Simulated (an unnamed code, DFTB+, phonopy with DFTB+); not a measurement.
**YSb (Fm-3m): cheap methods against DFT phonons**

Aim: how near do cheap force models come to DFT for the phonons of YSb (Fm-3m)?

Calculated with the unnamed code; DFT PBEsol, scalar-relativistic, plane waves, PAW (first level).

The database entry behind the starting cell differs from later determinations by our own check (about 0.5 % long), so it need not match the best structure at ambient conditions.

### Step 1. Starting point

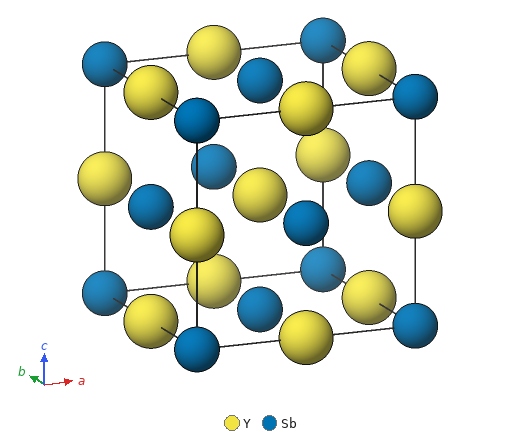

The cell as given, slightly off an axis (yttrium yellow, antimony blue). This picture shows the conventional cell, with its axes. Some periodic images of atoms are drawn too.

### Step 2. A first look

A cheap run with smearing and empty bands tells whether the crystal has a gap, which sets the smearing width and the k meshes later on.

Input file input.yaml:

```yaml
crystal:
  lattice:
    - [-3.095, 0.0, 3.095]
    - [0.0, 3.095, 3.095]
    - [-3.095, 3.095, 0.0]
  atoms:
    - { symbol: "Y", position: [0.5, 0.5, 0.5] }
    - { symbol: Sb, position: [0.0, 0.0, 0.0] }
kpoints:
  mp_grid: { grid: [6, 6, 6] }
hamiltonian:
  xc: pbesol
scf:
  occupations: { method: gaussian, width: 0.1 }
output:
  forces: true
  stress: true
  eigenvalues: true
```

Run with:

```bash
$ dft run input.yaml --threads 2 --pin off --max-ram 5120MiB --backend cpu --events-out ev --progress --plain --runs-dir out
```

Numbers of over 12 decimals in the logs are rounded to 6 here.

What it wrote:

```text
Engine: dft, x86_64-unknown-linux-gnu
Pseudopotentials: kind: paw
Pseudopotential: Y, paw, valence charge 11, recommended cutoff 420 eV (normal), Y.paw
Pseudopotential: Sb, paw, valence charge 15, recommended cutoff 420 eV (normal), Sb.paw
Functional definition: PBEsol
  exchange = pbesol_x
  correlation = pbesol_c
Crystal: 2 atoms, lattice volume = 59.294 Å³
Basis set: ecut = 420 eV, 1139 PW (Γ), exchange–correlation on 60×60×60 points (8 copies of the dense FFT grid, shifted against one another)
Bands: 17, of which v1, the nominal top of the filled ones, is band 13 counted from 1 (12 counted from 0)
Symmetry: 48 space group operations
Space group: Fm-3m (ITA 225), of the structure as read, at distance tolerance 3.9e-5 Å
k-points: 16 of 216
Non-local potential: Y, projectors of the file, l = 0: 3, l = 1: 2, l = 2: 2, l = 3: 1
Non-local potential: Sb, projectors of the file, l = 0: 2, l = 1: 2, l = 2: 2, l = 3: 2
[...]
E_ewald      = -2263.435992
  E_core_change = 0.480630  (= ΣΔE_core)
  E_smearing   = -0.003780  (= −TS)
  E_closure    = -0.000000  (closes the sum)
  Σ components = -10205.558979   (vs F -10205.558979, Δ=0.00e0)
--- Forces (eV/Å), atoms counted from 1 ---
  atom   1  Y     -0.00000000    -0.00000000    -0.00000000
  atom   2  Sb     0.00000000     0.00000000     0.00000000
  max |Σ_I F_I| component: 4.46e-29 eV/Å
--- Stress (GPa, compression-positive) ---
       -2.115078      -0.000000      -0.000000
       -0.000000      -2.115078       0.000000
       -0.000000       0.000000      -2.115078
  P = ⅓ Tr σ = -2.1151 GPa (-21.151 kbar)
--- Band table (eV; the first three rows and the last of 16) ---
  k-point 0: bands = [... 9 lower, 0.0245, 10.6259, 10.6259, 10.6259, 10.9663, 10.9663, 10.9663, 11.5843]
  k-point 1: bands = [... 9 lower, 0.3070, 8.6594, 9.4146, 9.4146, 11.3560, 11.3560, 11.5149, 13.1539]
  k-point 2: bands = [... 9 lower, 1.0036, 6.6153, 8.4462, 8.4462, 11.9776, 12.1550, 12.1550, 14.9103]
  k-point 15: bands = [... 9 lower, 1.3338, 7.1961, 7.9072, 7.9480, 11.2317, 12.6135, 12.9452, 13.4331]
[key lines of the parts left out:]
SCF converged after 7 iterations
Free energy (F): -10205.558979 eV
Fermi energy:    9.702858 eV
```

Run time: 1.7 s. Hardware: 2 threads of Intel Xeon Platinum 8488C (Sapphire Rapids), shared host; peak memory 0.37 GiB.

Worked out from the results:

- pressure: -2.115 GPa
- volume per atom: 29.65 Å³
- gap on the k-mesh: 0 eV

No gap opens on this mesh, so smearing is kept; the start stands at -2.1 GPa.

### Step 3. Relaxing the cell and atoms

Harmonic phonons need atoms free of forces, and the cell at zero pressure is wanted, so the reference level first brings cell and atoms to rest.

input.yaml, the sections that differ from step 2:

```yaml
kpoints:
  mp_grid: { grid: [10, 10, 10] }
relax:
  adjacent_minimum: "off"
  f_tol: 0.005
  max_steps: 80
  cell: { stress_tol: 0.05 }
# crystal, hamiltonian, scf, output: as in step 2
```

What it wrote:

```text
[...]
Crystal: 2 atoms, lattice volume = 59.294 Å³
Basis set: ecut = 420 eV, 1139 PW (Γ), exchange–correlation on 60×60×60 points (8 copies of the dense FFT grid, shifted against one another)
Bands: 17, of which v1, the nominal top of the filled ones, is band 13 counted from 1 (12 counted from 0)
Symmetry: 48 space group operations
[...]
k-points: 47 of 1000
[...]
SCF iter   1: F=—  HF=-10205.566335 eV  |F-HF|=—  |Δ(HF+E_count)|=         —  Δρ=2.29e-3  dr2=2.20e-3  ethr=1.77e-3  ⟨swp⟩=5.9  Hψ=3954  notcnv=0
[...]
SCF iter   7: F=-10205.564552 eV  HF=-10205.564552 eV  |F-HF|=3.26e-9  |Δ(HF+E_count)|=   6.02e-8  Δρ=3.10e-6  dr2=4.39e-9  ethr=3.85e-10  ⟨swp⟩=5.9  Hψ=3353  notcnv=0
SCF 1 converged in 7 iterations: F = -10205.564552 eV  dr2 = 4.39e-9
[...]
relax step   1: F+E_penalty+E_count = -10205.56455246 eV  Δ(F+E_penalty+E_count) = +0.000e0 eV  max|allowed force component| = 9.585e-29 eV/Å  Δτ_max = 0.0000 Å  P = -2.186 GPa  Ω = 59.294 Å³  (7 SCF iters, dr2 threshold 1.00e-7 eV, accepted)
[...]
relax step   2: F+E_penalty+E_count = -10205.57089655 eV  Δ(F+E_penalty+E_count) = -6.344e-3 eV  max|allowed force component| = 7.100e-30 eV/Å  Δτ_max = 0.0000 Å  P = +1.881 GPa  Ω = 55.660 Å³  energy of the carried Pulay correction = +4.089e-4 eV  (5 SCF iters, dr2 threshold 2.00e-7 eV, accepted)
[...]
relax step   4: F+E_penalty+E_count = -10205.57953433 eV  Δ(F+E_penalty+E_count) = -3.660e-5 eV  max|allowed force component| = 6.878e-30 eV/Å  Δτ_max = 0.0000 Å  P = -0.004 GPa  Ω = 57.200 Å³  energy of the carried Pulay correction = +2.325e-4 eV  (4 SCF iters, dr2 threshold 2.48e-8 eV, accepted)
[...]
relax step   5: F+E_penalty+E_count = -10205.57928504 eV  Δ(F+E_penalty+E_count) = +2.493e-4 eV  max|allowed force component| = 1.208e-29 eV/Å  Δτ_max = 0.0000 Å  P = -0.002 GPa  Ω = 57.200 Å³  stress off target by 2.42e-3 GPa  SCF on the basis re-selected at this cell (its energy is not comparable with the rows above)  (6 SCF iters)
basis re-selected at this cell: Δ(F+E_penalty+E_count) = +2.493e-4 eV, ΔP = +0.002 GPa vs the last step (what re-selecting the basis moved, of the pressure what is left beyond the Pulay correction that the steps carried, after the strain that the cell walked since its last selection, with what the two solves' SCF thresholds leave and, on support functions, any second-order correction that the steps lacked; it is no m [...]
SCF converged after 6 iterations
Free energy (F): -10205.579285 eV
[...]
Internal energy: -10205.576755 eV  (E = F + TS)
E sigma→0 (E₀):  -10205.578020 eV
Entropy (-TS):   -0.002530 eV (-1.265 meV/atom)
Fermi energy:    10.404410 eV
[...]
--- Stress (GPa, compression-positive) ---
       -0.002416      -0.000000       0.000000
       -0.000000      -0.002416      -0.000000
        0.000000      -0.000000      -0.002416
  P = ⅓ Tr σ = -0.0024 GPa (-0.024 kbar)
--- Band table (eV; the first three rows and the last of 47) ---
  k-point 0: bands = [... 9 lower, 0.3456, 11.1480, 11.1480, 11.1480, 11.4271, 11.4271, 11.4271, 12.0965]
  k-point 1: bands = [... 9 lower, 0.4565, 10.0540, 10.4253, 10.4253, 11.6292, 11.6292, 11.8844, 12.9032]
  k-point 2: bands = [... 9 lower, 0.7710, 8.6489, 9.6181, 9.6181, 11.9731, 11.9731, 12.0916, 14.1915]
  k-point 46: bands = [... 9 lower, 1.7641, 7.6978, 8.1237, 8.1792, 12.1374, 13.2270, 13.2405, 14.0332]
--- Relaxed structure (4 steps of the walk, 4 accepted, 1 SCFs on fresh bases) ---
  F+E_penalty+E_count = -10205.57928504 eV   max|allowed force component| = 1.208e-29 eV/Å   (the final SCF, on the basis selected at the relaxed cell)
  cell:  # Å, volume = 57.2004 Å³
    - [-3.058133, 0, 3.058133]
    - [0, 3.058133, 3.058133]
    - [-3.058133, 3.058133, 0]
  atoms:
    - { symbol: Y, position: [0.5, 0.5, 0.5] }
    - { symbol: Sb, position: [0, 0, 0] }
```

Elapsed: 5 s, on 2 threads; peak memory 0.45 GiB; 9.5 s of CPU time.

Step by step:

```
step  energy less that of the first step (eV)  largest force component (eV/Å)  pressure (GPa)  volume (Å³)
   1                                   0.0000                          0.0000           -2.19        59.29
   2                                  -0.0063                          0.0000            1.88        55.66
   3                                  -0.0149                          0.0000           -0.10        57.28
   4                                  -0.0150                          0.0000            0.00        57.20
  5*                                  -0.0147                          0.0000            0.00        57.20
```

Relaxation steps marked * repeat the geometry before them on a plane-wave basis chosen anew for their cell, so energy and pressure can jump there.

Forces are held to the 48 operations that the run works with; a distortion that breaks them can't arise in this run.

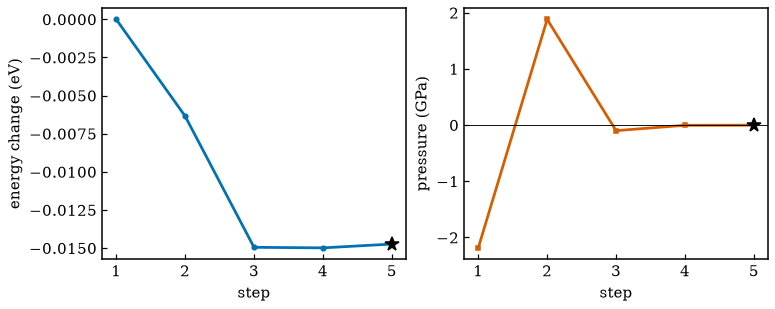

Energy and pressure along the relaxation. Stars mark steps on a basis chosen anew.

| conventional cell, symmetrised | before | after | change |
| --- | --- | --- | --- |
| a (Å) | 6.190 | 6.116 | -1.2 % |
| b (Å) | 6.190 | 6.116 | -1.2 % |
| c (Å) | 6.190 | 6.116 | -1.2 % |
| volume (Å³/atom) | 29.65 | 28.60 | -3.5 % |

The relaxed structure:

```cif
data_structure
_symmetry_space_group_name_H-M 'P 1'
_symmetry_Int_Tables_number 1
_cell_length_a 4.3249
_cell_length_b 4.3249
_cell_length_c 4.3249
_cell_angle_alpha 60.000
_cell_angle_beta 60.000
_cell_angle_gamma 60.000
_cell_volume 57.20
loop_
_atom_site_label
_atom_site_type_symbol
_atom_site_fract_x
_atom_site_fract_y
_atom_site_fract_z
_atom_site_occupancy
Y1 Y 0.50000 0.50000 0.50000 1
Sb2 Sb 0.00000 0.00000 0.00000 1
```

Numbers from this step:

```yaml
pressure: -0.002416 GPa
volume_per_atom: 28.60 Å³
```

### Step 4. Tight relaxation

Linear response wants forces and stress near zero, so the relaxation is tightened. Mesh or smearing change with it, which can move the cell a little.

Input file input.yaml:

```yaml
crystal:
  lattice:
    - [-3.0581333251, 0.0, 3.0581333251]
    - [0.0, 3.0581333251, 3.0581333251]
    - [-3.0581333251, 3.0581333251, 0.0]
  atoms:
    - { symbol: "Y", position: [0.5, 0.5, 0.5] }
    - { symbol: Sb, position: [0.0, 0.0, 0.0] }
kpoints:
  mp_grid: { grid: [12, 12, 12] }
hamiltonian:
  xc: pbesol
scf:
  occupations: { method: methfessel_paxton, width: 0.15 }
output:
  forces: true
  stress: true
  eigenvalues: true
relax:
  adjacent_minimum: "off"
  f_tol: 0.001
  max_steps: 60
  cell: { stress_tol: 0.01 }
```

What it wrote:

```text
[...]
Crystal: 2 atoms, lattice volume = 57.200 Å³
Basis set: ecut = 420 eV, 1139 PW (Γ), exchange–correlation on 60×60×60 points (8 copies of the dense FFT grid, shifted against one another)
Bands: 17, of which v1, the nominal top of the filled ones, is band 13 counted from 1 (12 counted from 0)
Symmetry: 48 space group operations
[...]
k-points: 72 of 1728
[...]
SCF iter   1: F=—  HF=-10205.581241 eV  |F-HF|=—  |Δ(HF+E_count)|=         —  Δρ=2.33e-3  dr2=2.24e-3  ethr=1.77e-3  ⟨swp⟩=5.8  Hψ=5948  notcnv=0
[...]
SCF iter   6: F=-10205.579354 eV  HF=-10205.579354 eV  |F-HF|=2.93e-9  |Δ(HF+E_count)|=   3.05e-8  S|Δr|=    0.00e0  Δρ=4.79e-6  dr2=5.85e-9  ethr=3.85e-10  ⟨swp⟩=6.3  Hψ=5152  notcnv=0
SCF 1 converged in 6 iterations: F = -10205.579354 eV  dr2 = 5.85e-9
[...]
relax step   1: F+E_penalty+E_count = -10205.57935421 eV  Δ(F+E_penalty+E_count) = +0.000e0 eV  max|allowed force component| = 1.813e-29 eV/Å  Δτ_max = 0.0000 Å  P = +0.024 GPa  Ω = 57.200 Å³  (6 SCF iters, dr2 threshold 1.00e-7 eV, accepted)
[...]
relax step   2: F+E_penalty+E_count = -10205.57935016 eV  Δ(F+E_penalty+E_count) = +4.044e-6 eV  max|allowed force component| = 4.289e-30 eV/Å  Δτ_max = 0.0000 Å  P = -0.021 GPa  Ω = 57.240 Å³  energy of the carried Pulay correction = -4.485e-6 eV  (4 SCF iters, dr2 threshold 1.46e-9 eV, accepted)
[...]
relax step   4: F+E_penalty+E_count = -10205.57935830 eV  Δ(F+E_penalty+E_count) = -4.908e-6 eV  max|allowed force component| = 1.739e-29 eV/Å  Δτ_max = 0.0000 Å  P = -0.000 GPa  Ω = 57.222 Å³  stress off target by 4.82e-5 GPa  SCF on the basis re-selected at this cell (its energy is not comparable with the rows above)  (5 SCF iters)
basis re-selected at this cell: Δ(F+E_penalty+E_count) = -4.908e-6 eV, ΔP = -0.000 GPa vs the last step (what re-selecting the basis moved, of the pressure what is left beyond the Pulay correction that the steps carried, after the strain that the cell walked since its last selection, with what the two solves' SCF thresholds leave and, on support functions, any second-order correction that the steps lacked; it is no m [...]
SCF converged after 5 iterations
Stability not checked: this state was not tested for a lower state beside it, because cold or Methfessel-Paxton smearing, or corrected tetrahedra, fill the levels in a way that the test cannot read (fill_not_monotonic; see scf.lower_state_search)
Free energy (F): -10205.579358 eV
[...]
Internal energy: -10205.579534 eV  (E = F + TS)
E sigma→0 (E₀):  -10205.579402 eV
Entropy (-TS):   0.000176 eV (0.088 meV/atom)
Fermi energy:    10.337655 eV
[...]
--- Stress (GPa, compression-positive) ---
       -0.000048      -0.000000       0.000000
       -0.000000      -0.000048      -0.000000
        0.000000      -0.000000      -0.000048
  P = ⅓ Tr σ = -0.0000 GPa (-0.000 kbar)
--- Band table (eV; the first three rows and the last of 72) ---
  k-point 0: bands = [... 9 lower, 0.3444, 11.1449, 11.1449, 11.1449, 11.4217, 11.4217, 11.4217, 12.0905]
  k-point 1: bands = [... 9 lower, 0.4217, 10.2783, 10.5688, 10.5688, 11.5839, 11.5839, 11.8261, 12.7036]
  k-point 2: bands = [... 9 lower, 0.6450, 9.1104, 9.8645, 9.8645, 11.8321, 11.8321, 12.0239, 13.7417]
  k-point 71: bands = [... 9 lower, 1.7869, 7.8794, 7.8794, 8.0609, 12.7259, 12.7259, 13.2301, 14.0259]
--- Relaxed structure (3 steps of the walk, 3 accepted, 1 SCFs on fresh bases) ---
[...]
cell:  # Å, volume = 57.2216 Å³
    - [-3.058510, 0, 3.058510]
    - [0, 3.058510, 3.058510]
    - [-3.058510, 3.058510, 0]
  atoms:
    - { symbol: Y, position: [0.5, 0.5, 0.5] }
    - { symbol: Sb, position: [0, 0, 0] }
```

Run time: 5.6 s. Hardware: 2 threads; peak memory 0.46 GiB.

Little changed from the start: no atom moved by 0.005 Å and no cell edge by 0.1 %.

Numbers from this step:

* pressure: -4.82e-5 GPa
* volume per atom: 28.61 Å³

The pressure is down to 4.8e-5 GPa, small enough for phonons.

### Step 5. Linear response in the unnamed code

Linear response needs no supercell and no finite shift, so it serves as the reference.

Input file input.yaml:

```yaml
crystal:
  lattice:
    - [-3.0585099093, 0.0, 3.0585099093]
    - [0.0, 3.0585099093, 3.0585099093]
    - [-3.0585099093, 3.0585099093, 0.0]
  atoms:
    - { symbol: "Y", position: [0.5, 0.5, 0.5] }
    - { symbol: Sb, position: [0.0, 0.0, 0.0] }
kpoints:
  mp_grid: { grid: [12, 12, 12] }
hamiltonian:
  xc: pbesol
scf:
  occupations: { method: methfessel_paxton, width: 0.15 }
output:
  eigenvalues: true
phonons:
  method: dfpt
  qmesh: [3, 3, 3]
  temperatures: { t_max: 1000, t_step: 50 }
  qpath:
    path:
      - [[0.0, 0.0, 0.0], [0.0, 0.5, 0.5], [0.0, 0.625, 0.375]]
      - [[-0.375, 0.375, 0.0], [0.0, 0.0, 0.0], [0.0, 0.5, 0.0], [-0.25, 0.5, 0.25], [0.0, 0.5, 0.5]]
    npoints: 12
```

What it wrote:

```text
[...]
Crystal: 2 atoms, lattice volume = 57.222 Å³
Basis set: ecut = 420 eV, 1139 PW (Γ), exchange–correlation on 60×60×60 points (8 copies of the dense FFT grid, shifted against one another)
Bands: 17, of which v1, the nominal top of the filled ones, is band 13 counted from 1 (12 counted from 0)
Symmetry: 48 space group operations
k-points: 72 of 1728
[...]
SCF iter   1: F=—  HF=-10205.581281 eV  |F-HF|=—  |Δ(HF+E_count)|=         —  Δρ=2.33e-3  dr2=2.24e-3  ethr=1.77e-3  ⟨swp⟩=5.8  Hψ=5963  notcnv=0
[...]
SCF iter   8: F=-10205.579358 eV  HF=-10205.579358 eV  |F-HF|=1.82e-12  |Δ(HF+E_count)|=  1.46e-11  S|Δr|=    0.00e0  Δρ=3.08e-8  dr2=3.23e-13  ethr=1.00e-12  ⟨swp⟩=6.0  Hψ=5030  notcnv=0
SCF 1 converged in 8 iterations: F = -10205.579358 eV  dr2 = 3.23e-13
[...]
SCF iter   5: F=-10205.579358 eV  HF=-10205.579358 eV  |F-HF|=3.64e-12  |Δ(HF+E_count)|=  3.64e-12  S|Δr|=    0.00e0  Δρ=1.73e-7  dr2=7.03e-12  ethr=1.00e-12  ⟨swp⟩=2.2  Hψ=2210  notcnv=0
SCF 2 converged in 5 iterations: F = -10205.579358 eV  dr2 = 7.03e-12
phonons: the bands overlap, so this run is a metal and interpolates without the dipole-dipole term. If the crystal is really an insulator or semiconductor, its LO-TO splitting is missing
NSCF: frozen V_eff on 72 k-points
[...]
DFPT response loops at q = (0, 0, 0) (fractional): preconditioner auto → Kerker (q_TF=auto, 2.392 Å⁻¹) (partly filled bands, converged f_vac=0.000); β = 1.00, the filter's whole step (`scf.mixing.beta` (0.50) is not read by the response loops under this deck's `scf.mixing.preconditioner`; to damp them name `kerker` or `kerker_dos`, under which they read `scf.mixing.beta`, and type it under 1.00, their step now; both keys bind the ground state too); Broyden in place of MSR1
[...]
SCF converged after 8 iterations
[...]
Free energy (F): -10205.579358 eV
[...]
Internal energy: -10205.579534 eV  (E = F + TS)
E sigma→0 (E₀):  -10205.579402 eV
Entropy (-TS):   0.000176 eV (0.088 meV/atom)
Fermi energy:    10.337655 eV
[...]
--- Band table (eV; the first three rows and the last of 72) ---
  k-point 0: bands = [... 9 lower, 0.3444, 11.1449, 11.1449, 11.1449, 11.4217, 11.4217, 11.4217, 12.0905]
  k-point 1: bands = [... 9 lower, 0.4217, 10.2783, 10.5688, 10.5688, 11.5839, 11.5839, 11.8261, 12.7036]
  k-point 2: bands = [... 9 lower, 0.6450, 9.1104, 9.8645, 9.8645, 11.8321, 11.8321, 12.0239, 13.7417]
  k-point 71: bands = [... 9 lower, 1.7869, 7.8794, 7.8794, 8.0609, 12.7259, 12.7259, 13.2301, 14.0259]
--- Phonons (Γ-DFPT): 2 representative perturbations + reference (Σ response iterations 6) ---
  ASR residual: 1.559e-5 → 0.000e0 eV/Å²; symmetrization residual: 3.827e-5 eV/Å²
  ASR residual per site (eV/Å²): 1.56e-5 6.25e-6
  Γ frequencies (cm⁻¹): 0.00 0.00 0.00 167.76 167.76 167.76
--- Phonons (arbitrary-q DFPT): 4 irreducible q on the 3×3×3 mesh ---
  q = [0.0000, 0.0000, 0.0000] (star 1, of the zone-centre solve; hermiticity 1.44e-5, symmetrization 8.67e-12): -0.00 -0.00 0.00 167.76 167.76 167.76
  q = [0.0000, 0.0000, 0.3333] (star 8, 2 solved perturbations on 936 of 1728 k-point pairs; hermiticity 5.94e-6, symmetrization 1.83e-11): 88.84 88.84 114.20 148.96 148.96 184.78
  q = [0.0000, 0.3333, 0.3333] (star 6, 4 solved perturbations in 1608 linear systems a pass and spin channel, the states on 510 of 1728 k-point pairs; hermiticity 1.49e-5, symmetrization 2.47e-11): 55.46 55.46 118.51 151.94 167.64 167.64
[...]
sum rule: each row above includes the acoustic sum rule's correction from the zone centre's row sums; it moved no ω² by more than (0.22 cm⁻¹)²
  mesh force constants: q→R imaginary residual 1.79e-16; ASR residual 1.559e-5 → 0.000e0 eV/Å²; symmetrization residual 2.665e-15 eV/Å²
  interpolated dispersion: 74 rows × 6 modes
  density of states and harmonic sums: on the 18×18×18 q-mesh, interpolated from the force constants of a 3×3×3 supercell (no non-analytic term)
  largest difference from the sums on the solved wave vectors: F 3.19e-2 eV, S 4.14e-5 and C_V 9.62e-6 eV/K
  zero-point energy: 0.046860 eV/cell   skipped modes (ω ≤ 0): 3   left out of the sums: 8.57e-5 of the cell's modes: C_V's classical limit lies that fraction below 3 k_B per atom; for a crystal, a wire or a layer, F and S can be off by more, and a phonons.interpolated_qmesh denser along its periods is the remedy for the sampling
```

Run time: 3.6 min. Hardware: 2 threads; peak memory 2.2 GiB.

Numbers from this step:

```yaml
sum_rule_residual_before_enforcement: 1.56e-5 eV/Å²
lowest_frequency_on_the_path: 0 cm⁻¹
share_of_modes_beyond_3i_cm_minus1_on_the_dense_interpolated_mesh: 0
mean_frequency: 126 cm⁻¹
debye_temperature_second_moment: 246 K
logarithmic_mean_frequency: 117.4 cm⁻¹
highest_optical_zone_centre_mode_no_lo_to_term: 167.8 cm⁻¹
lowest_optical_zone_centre_mode: 167.8 cm⁻¹
lowest_mode_on_the_q_mesh_acoustic_ones_at_the_zone_centre_apart: 55.46 cm⁻¹
zero_point_energy_per_atom: 23.43 meV
heat_capacity_at_300_k: 24.12 J/(mol atoms K)
vibrational_entropy_at_300_k: 39.68 J/(mol atoms K)
```

Frequencies (cm⁻¹) at each irreducible wavevector; negative means imaginary. Frequencies by wavevector:

| q (fractions) | star | mode 1 | mode 2 | mode 3 | mode 4 | mode 5 | mode 6 |
| --- | --- | --- | --- | --- | --- | --- | --- |
| 0 0 0 | 1 | 0 | 0 | 0 | 167.8 | 167.8 | 167.8 |
| 0 0 0.3333 | 8 | 88.84 | 88.84 | 114.2 | 149 | 149 | 184.8 |
| 0 0.3333 0.3333 | 6 | 55.46 | 55.46 | 118.5 | 151.9 | 167.6 | 167.6 |
| 0 0.3333 -0.3333 | 12 | 69.89 | 105.4 | 117.9 | 143 | 168.9 | 173.9 |

No LO-TO term; unit eigenvectors of the mass-weighted matrix. Modes at Γ, with each element's share of the kinetic energy:

```csv
mode,frequency (cm⁻¹),symmetry,Y %,Sb %
1,0.0,T1u,42,58
2,0.0,T1u,42,58
3,0.0,T1u,42,58
4,167.8,T1u,58,42
5,167.8,T1u,58,42
6,167.8,T1u,58,42
```

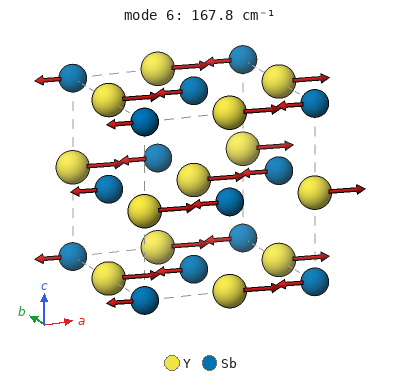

Displacement patterns of mode 6 at Γ; arrows are exaggerated. Some periodic images of atoms are drawn too.

The lowest mode on the 3×3×3 mesh, acoustic ones at Γ apart, lies at 55 cm⁻¹.

(Continued in part 2 of 2.)

[Host names and launcher messages were left out of these logs when they were recorded.]

[Logs are printed without paths, hosts, clocks, repeated set-up lines and the standing remarks that a program may print on its own settings, such as how far it seeks lower states.]

[Hosts, paths, dates, database ids (printed as entryN), source tags and the programs' standing remarks are cut or masked in the printed files.]
